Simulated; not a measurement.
## SbPt: Wannier-function calculation

SbPt (P6₃/mmc, 4 atoms in the cell), computed with maximally localised Wannier functions of r2SCAN bands, plane waves, PAW, no spin polarisation.

The structure derives from an entry of the Crystallography Open Database. The geometry comes from this level: r2SCAN. It belongs to a series of runs on one base structure; here: metal d.

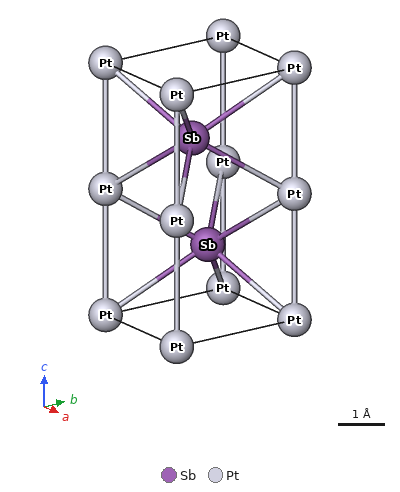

Fig. 1: The structure as given in the input (ball-and-stick view of the cell of the calculation, seen slightly off an axis). An atom can appear more than once, as a periodic image.

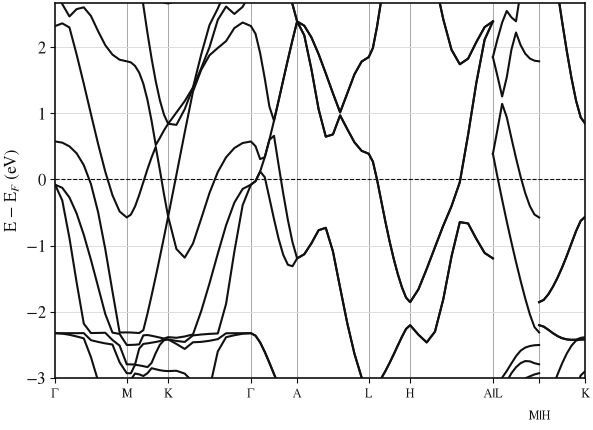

Fig. 2: Band structure along Γ–M–K–Γ–A–L–H–A|L–M|H–K, with energies from the Fermi level. Bands cross the Fermi level: a metal at this level of theory.

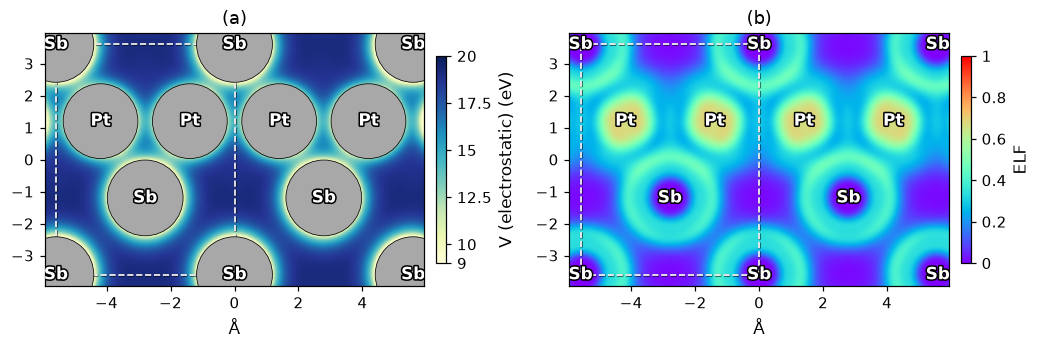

Fig. 3: (a) electrostatic potential (local pseudopotential plus Hartree) felt by an electron; (b) ELF on the (110) plane of the conventional cell. Grey discs, where drawn, cover atomic cores. Sb–Pt (2.78 Å): the ELF is about 0.45 at the midpoint. Pt–Pt (2.79 Å): the ELF is about 0.30 at the midpoint. The strong features right at Pt lie inside the PAW spheres (semicore, d or f shells) and say nothing about bonding. Outside the cores the potential energy rises away from the atoms and is highest about 2.4 Å from the nearest atoms; outside the discs it spans about 10 eV, and its zero is arbitrary. In a PAW calculation such maps are meaningful between the atoms, not at the nuclei.

The input and output of the run follow.

Input file:
```yaml
crystal:
  lattice:
    - [4.1560525947, 0.0, 0.0]
    - [-2.0780262974, 3.5992471265, 0.0]
    - [0.0, 0.0, 5.5828491352]
  atoms:
    - { symbol: Sb, position: [0.3333333333, 0.6666666667, 0.25] }
    - { symbol: Sb, position: [0.6666666667, 0.3333333333, 0.75] }
    - { symbol: Pt, position: [0.0, 0.0, 0.0] }
    - { symbol: Pt, position: [0.0, 0.0, 0.5] }
kpoints:
  mp_grid: { grid: [6, 6, 4] }
  band_path:
    path:
      - [[0.0, 0.0, 0.0], [0.5, -8.181216537923e-17, 4.0230413435e-19], [0.3333333333333, 0.3333333333333, 2.682027562333e-19], [0.0, 0.0, 0.0], [1.438379952834e-35, -6.203383936956e-36, 0.5], [0.5, -8.186796582138e-17, 0.5], [0.3333333333333, 0.3333333333333, 0.5], [1.438379952834e-35, -6.203383936956e-36, 0.5]]
      - [[0.5, -8.186796582138e-17, 0.5], [0.5, -8.181216537923e-17, 4.0230413435e-19]]
      - [[0.3333333333333, 0.3333333333333, 0.5], [0.3333333333333, 0.3333333333333, 2.682027562333e-19]]
    npoints: 10
hamiltonian:
  xc: r2scan
scf:
  occupations: { method: fermi_dirac, width: 0.02 }
  n_extra_bands: 6
output:
  forces: false
  stress: false
  eigenvalues: true
  wannier:
    kmesh: [6, 6, 4]
    projections: [{ species: Pt, l: d, shell: 5 }]
    minimise: true
    write_hr: true
    conv_tol: 1.0e-08
    max_iter: 3000
  write_density: true
  write_potential: true
  elf: true
  volumetric_format: npy
```

File wannier.win:
```
! dft wannier90 interface
! projections by site (counted from 0) and shell: 2 5D, 3 5D
! states of the run's bands (counted from 1): combinations of 21-34
! their least projectability: 0.4913
num_bands = 10
num_wann  = 10
num_iter  = 2000
conv_tol = 1e-8
conv_window = 5
guiding_centres = true
write_hr = true

begin unit_cell_cart
Ang
        4.156052594714762   2.8867641598579138e-11                      0.0
       -2.078026297382381        3.599247126472782                      0.0
                      0.0                      0.0             5.5828491352
end unit_cell_cart

begin atoms_frac
Sb        0.3333333333333333       0.6666666666666666                     0.25
Sb        0.6666666666666666       0.3333333333333333                     0.75
Pt                       0.0                      0.0                      0.0
Pt                       0.0                      0.0                      0.5
end atoms_frac

mp_grid = 6 6 4
```

Launched with:
```bash
dft run input.yaml --threads 4 --pin off --max-ram 3686MiB --backend cpu --events-out ev --progress --plain --runs-dir out
```

Log:
```
scf.n_extra_bands = 6 over 33 filled bands (N_el = 66.0): the run solves 39 bands
Engine: dft, aarch64-unknown-linux-gnu
Pseudopotentials: kind: paw
Pseudopotential: Sb, paw, valence charge 15, recommended cutoff 500 eV (meta_gga), Sb.paw
Pseudopotential: Pt, paw, valence charge 18, recommended cutoff 500 eV (meta_gga), Pt.paw
Functional definition: r2SCAN
  parameter k0 = 0.174
  parameter k1 = 0.065
  parameter a1 = 4.9479
  exchange = r2scan_x(k0 = k0, k1 = k1, a1 = a1)
  correlation = r2scan_c
Crystal: 4 atoms, lattice volume = 83.512 Å³
Basis set: ecut = 500 eV, 2163 PW (Γ), exchange–correlation on 128×128×180 points (64 copies of the dense FFT grid, shifted against one another)
Bands: 39, of which v1, the nominal top of the filled ones, is band 33 counted from 1 (32 counted from 0)
Symmetry: 24 space group operations
Space group: P63/mmc (ITA 194), of the structure as read, at distance tolerance 4.4e-5 Å
k-points: 21 of 144
Non-local potential: Sb, projectors of the file, l = 0: 2, l = 1: 2, l = 2: 2, l = 3: 2
Non-local potential: Pt, projectors of the file, l = 0: 3, l = 1: 2, l = 2: 2, l = 3: 1
PAW form: soft (Blöchl's): semilocal exchange-correlation on the pseudo side does not see the compensation charge
PAW frozen core: Sb, regenerated for the run's functional (the file was generated under x = pbe(κ = 0.804, μ = 0.2195149727645171), c = pbe(β = 0.06672455060314922))
PAW frozen core: Pt, regenerated for the run's functional (the file was generated under x = pbe(κ = 0.804, μ = 0.2195149727645171), c = pbe(β = 0.06672455060314922))
PAW one-centre angular grid: Sb, 590 points (default); XC on 160 Gauss nodes
PAW one-centre angular grid: Pt, 590 points (default); XC on 160 Gauss nodes
Initial density: superposition of atomic densities (neutral atoms: chi_scale 0, normalization atom), corrected by the library's trained network
Initial wavefunctions: pseudopotential atomic-orbital guess
Functional: x = r2scan, c = r2scan; τ floored in thin density (d = 2e-4 eV/Å³)
SCF iter   1: F=—  HF=-38073.578271 eV  |F-HF|=—  |Δ(HF+E_count)|=         —  Δρ=1.11e-2  dr2=1.54e-1  dr2_τ=4.01e-2  ethr=1.77e-3  ⟨swp⟩=6.6  Hψ=3261  notcnv=0
preconditioner: auto → Resta (q_TF=auto, 2.623 Å⁻¹)  ε∞=7.8  [insulator: Δε(μ)=0.108 eV  Ē_g=8.507 eV  σ=0.020 eV  W_gap=0.83  n_scr=22 (ndim 8)  ℏωp=22.3 eV  f_vac=0.016  D(μ)=0.38/eV (n_scr^D=0)  ε∞_Penn≈7.8]
SCF iter   2: F=—  HF=-38073.577595 eV  |F-HF|=—  |Δ(HF+E_count)|=   6.76e-4  Δρ=3.79e-3  dr2=7.08e-3  dr2_τ=5.56e-3  ethr=2.33e-4  ⟨swp⟩=2.0  Hψ=1276  notcnv=0  defer=28
preconditioner: auto → LDOS  [insulator: Δε(μ)=0.288 eV  Ē_g=8.447 eV  σ=0.020 eV  W_gap=0.84  n_scr=22 (ndim 8)  ℏωp=22.3 eV  f_vac=0.016  D(μ)=1.18/eV (n_scr^D=2)  ε∞_Penn≈7.9  β→1.0]
SCF iter   3: F=—  HF=-38073.580119 eV  |F-HF|=—  |Δ(HF+E_count)|=   2.52e-3  Δρ=7.93e-4  dr2=3.99e-4  dr2_τ=4.46e-5  ethr=1.07e-5  ⟨swp⟩=2.0  Hψ=1219  notcnv=0  defer=28
SCF iter   4: F=—  HF=-38073.580275 eV  |F-HF|=—  |Δ(HF+E_count)|=   1.56e-4  Δρ=2.28e-4  dr2=5.37e-5  dr2_τ=4.36e-6  ethr=6.04e-7  ⟨swp⟩=3.0  Hψ=1482  notcnv=0  defer=28
SCF iter   5: F=—  HF=-38073.580268 eV  |F-HF|=—  |Δ(HF+E_count)|=   6.63e-6  Δρ=6.66e-5  dr2=4.22e-6  dr2_τ=1.84e-7  ethr=8.13e-8  ⟨swp⟩=2.5  Hψ=1303  notcnv=0  defer=28
SCF iter   6: F=-38073.580268 eV  HF=-38073.580268 eV  |F-HF|=1.94e-8  |Δ(HF+E_count)|=   4.58e-7  Δρ=8.06e-6  dr2=3.53e-8  dr2_τ=1.94e-9  ethr=1.52e-10  ⟨swp⟩=6.8  Hψ=3133  notcnv=0
SCF 1 converged in 6 iterations: F = -38073.580268 eV  dr2 = 3.53e-8
  greatest PAW one-centre occupation: 1.000 electrons in one spin orbital (limit 2), on the Pt atom at site 2 (counted from 0), in its partial waves of l = 0
NSCF: frozen V_eff on 93 k-points
NSCF: frozen V_eff on 25 k-points
the Wannier pass solved 25 of the 144 points of its mesh, and has the states at the others by symmetry: states obtained by the crystal's operations at points that were solved too leave a residual of 3.29e-13 eV (read by the count's bands and the next), within 5.56e-6 eV
NSCF: frozen V_eff on 25 k-points
the Wannier pass solved 25 of the 144 points of its mesh, and has the states at the others by symmetry: states obtained by the crystal's operations at points that were solved too leave a residual of 5.19e-13 eV (read by the count's bands and the next), within 5.56e-6 eV
SCF converged after 6 iterations
Free energy (F): -38073.580268 eV
Harris-Foulkes:  -38073.580268 eV  (|F-HF|=1.94e-8)
Internal energy: -38073.578729 eV  (E = F + TS)
E sigma→0 (E₀):  -38073.579498 eV
Entropy (-TS):   -0.001539 eV (-0.385 meV/atom)
Fermi energy:    16.019743 eV
--- Per-component energies (eV) ---
  E_band       = -753.244489
  E_kinetic    = 1693.314392
  E_local      = -6799.256337  (includes V_loc(G=0)·N_el)
  E_nonlocal   = 1132.832254
  E_hartree    = 2831.438356
  E_xc         = -756.752816
  E_vxc        = -884.275683  (∫ρ·V_xc dr)
  E_paw        = -28167.974269  (= ΣΔE_a)
  E_vpaw       = -1616.429864  (= ΣTr[D̂ρ^β])
  E_aug_tail   = 0.000306  (compensation charges beyond the density's cutoff)
  E_vtau       = 57.691483  (kinetic-family band-sum trace: ∫τ·v_τ [+ j·A + Jᵃ·Aᵃ] dr)
  E_ewald      = -8007.729701
  E_core_change = 0.549085  (= ΣΔE_core)
  E_smearing   = -0.001539  (= −TS)
  E_closure    = -0.000000  (closes the sum)
  Σ components = -38073.580268   (vs F -38073.580268, Δ=0.00e0)
--- Band table (eV; the first three rows and the last of 21) ---
  k-point 0: bands = ["-84.8147", "-84.8029", "-38.6326", "-38.4546", "-38.4546", "-38.4298", "-38.4298", "-38.3767", "-14.3740", "-14.3740", "-14.3700", "-14.3700", "-14.3642", "-14.3642", "-14.3455", "-14.3422", "-14.3388", "-14.3388", "2.8150", "6.7425", "8.8092", "9.9327", "9.9327", "10.1904", "11.5053", "11.5053", "12.3040", "12.3040", "13.6945", "13.6945", "15.9409", "15.9409", "16.5941", "18.3395", "18.8597", "19.7412", "19.7412", "19.9812", "21.6937"]
  k-point 1: bands = ["-84.8130", "-84.8047", "-38.5956", "-38.4510", "-38.4510", "-38.4334", "-38.4334", "-38.4147", "-14.3724", "-14.3724", "-14.3702", "-14.3702", "-14.3615", "-14.3615", "-14.3450", "-14.3430", "-14.3430", "-14.3426", "3.1438", "5.5345", "10.1957", "10.1957", "10.2155", "10.6084", "11.7119", "11.7119", "11.8473", "11.8473", "13.0765", "13.0765", "15.4192", "16.6794", "16.9084", "16.9084", "19.4316", "19.4316", "19.8751", "21.0925", "21.9113"]
  k-point 2: bands = ["-84.8088", "-84.8088", "-38.5056", "-38.5056", "-38.4422", "-38.4422", "-38.4422", "-38.4422", "-14.3707", "-14.3707", "-14.3707", "-14.3707", "-14.3528", "-14.3528", "-14.3528", "-14.3528", "-14.3437", "-14.3437", "4.0922", "4.0922", "10.9233", "10.9233", "10.9233", "10.9233", "11.3214", "11.3214", "12.2794", "12.2794", "12.2794", "12.2794", "14.8261", "14.8261", "18.4094", "18.4094", "18.4094", "18.4094", "21.5835", "21.5835", "22.4095"]
  k-point 20: bands = ["-84.8088", "-84.8088", "-38.5053", "-38.5053", "-38.4441", "-38.4441", "-38.4436", "-38.4436", "-14.3631", "-14.3631", "-14.3626", "-14.3626", "-14.3626", "-14.3626", "-14.3582", "-14.3582", "-14.3333", "-14.3333", "5.5908", "5.5908", "9.9979", "9.9979", "10.0256", "10.0256", "11.2701", "11.2701", "12.3182", "12.3182", "12.4440", "12.4440", "13.8155", "13.8155", "14.1641", "14.1641", "20.2824", "20.2824", "21.8545", "21.8545", "22.5333"]
Wannier search: line search 1 of at most 3000: gauge-dependent spread (as the search counts it) 1.5730717 Å², largest recent change 8.6e-2 Å² and fall left 1.0e-4 Å² against conv_tol 1.0e-8 Å², 0 stops escaped
```

File rho_z.tsv:
```
# z_ang	rho[e/angstrom^3]
# format = dft-planar-average/11
# lattice	4.156052595	0.000000000	0.000000000
# lattice	-2.078026297	3.599247126	0.000000000
# lattice	0.000000000	0.000000000	5.582849135
# sites	4
# site	51	-0.000000000	2.399498084	1.395712284
# site	51	2.078026297	1.199749042	4.187136851
# site	78	0.000000000	0.000000000	0.000000000
# site	78	0.000000000	0.000000000	2.791424568
0.000000	1.131435e0
0.124063	1.097171e0
0.248127	9.993724e-1
0.372190	8.552822e-1
0.496253	6.955066e-1
0.620317	5.594561e-1
0.744380	4.848614e-1
0.868443	4.985960e-1
0.992507	6.062013e-1
1.116570	7.806294e-1
1.240633	9.582921e-1
1.364696	1.056108e0
1.488760	1.021852e0
1.612823	8.742640e-1
1.736886	6.882055e-1
1.860950	5.415038e-1
1.985013	4.796820e-1
2.109076	5.124510e-1
2.233140	6.219894e-1
2.357203	7.749921e-1
2.481266	9.314945e-1
2.605330	1.055460e0
2.729393	1.122800e0
2.853456	1.122800e0
2.977520	1.055460e0
3.101583	9.314945e-1
3.225646	7.749921e-1
3.349709	6.219894e-1
3.473773	5.124510e-1
3.597836	4.796820e-1
3.721899	5.415038e-1
3.845963	6.882055e-1
3.970026	8.742640e-1
4.094089	1.021852e0
4.218153	1.056108e0
4.342216	9.582921e-1
4.466279	7.806294e-1
4.590343	6.062013e-1
4.714406	4.985960e-1
4.838469	4.848614e-1
4.962533	5.594561e-1
5.086596	6.955066e-1
5.210659	8.552822e-1
5.334723	9.993724e-1
5.458786	1.097171e0
```

File v_z.tsv:
```
# z_ang	v_es[eV]	v_tot[eV]
# format = dft-planar-average/11
# xc	r2scan
# density_cutoff_ev	2000
# datasets	Sb=:simpson_from_first_knot:soft:shift=0	Pt=:simpson_from_first_knot:soft:shift=0
# lattice	4.156052595	0.000000000	0.000000000
# lattice	-2.078026297	3.599247126	0.000000000
# lattice	0.000000000	0.000000000	5.582849135
# sites	4
# site	51	-0.000000000	2.399498084	1.395712284
# site	51	2.078026297	1.199749042	4.187136851
# site	78	0.000000000	0.000000000	0.000000000
# site	78	0.000000000	0.000000000	2.791424568
0.000000	5.713874e0	-7.749765e0
0.124063	5.898534e0	-7.501202e0
0.248127	6.395702e0	-6.869281e0
0.372190	7.062708e0	-5.960410e0
0.496253	7.793969e0	-4.914342e0
0.620317	8.560245e0	-3.762444e0
0.744380	9.296909e0	-2.706589e0
0.868443	9.850853e0	-1.911405e0
0.992507	1.010424e1	-1.595916e0
1.116570	1.014107e1	-1.579476e0
1.240633	1.012723e1	-1.518413e0
1.364696	1.011676e1	-1.653425e0
1.488760	1.012086e1	-1.578158e0
1.612823	1.013460e1	-1.532971e0
1.736886	1.013764e1	-1.593358e0
1.860950	1.001511e1	-1.681141e0
1.985013	9.607495e0	-2.268662e0
2.109076	8.940322e0	-3.206399e0
2.233140	8.174552e0	-4.345671e0
2.357203	7.422869e0	-5.450590e0
2.481266	6.717005e0	-6.440832e0
2.605330	6.116028e0	-7.225374e0
2.729393	5.760894e0	-7.684164e0
2.853456	5.760894e0	-7.684164e0
2.977520	6.116028e0	-7.225374e0
3.101583	6.717005e0	-6.440832e0
3.225646	7.422869e0	-5.450590e0
3.349709	8.174552e0	-4.345671e0
3.473773	8.940322e0	-3.206399e0
3.597836	9.607495e0	-2.268662e0
3.721899	1.001511e1	-1.681141e0
3.845963	1.013764e1	-1.593358e0
3.970026	1.013460e1	-1.532971e0
4.094089	1.012086e1	-1.578158e0
4.218153	1.011676e1	-1.653425e0
4.342216	1.012723e1	-1.518413e0
4.466279	1.014107e1	-1.579476e0
4.590343	1.010424e1	-1.595916e0
4.714406	9.850853e0	-1.911405e0
4.838469	9.296909e0	-2.706589e0
4.962533	8.560245e0	-3.762444e0
5.086596	7.793969e0	-4.914342e0
5.210659	7.062708e0	-5.960410e0
5.334723	6.395702e0	-6.869281e0
5.458786	5.898534e0	-7.501202e0
```

Key numbers:

- outcome: converged
- space group (tolerance 0.01 Å): P6₃/mmc (194)
- electrons treated: 66
- free energy: −38073.5803 eV
- total spread of the Wannier functions: 27.323 Å²
- Fermi energy: 16.020 eV
- band gap: none (metallic)
- hardware: 4 threads of Arm Neoverse V2, 24 GiB of memory available, shared host
- wall time: 13 s (CPU time 49 s)
- peak memory: 0.71 GiB

Spin–orbit coupling is left out, which matters for Pt.
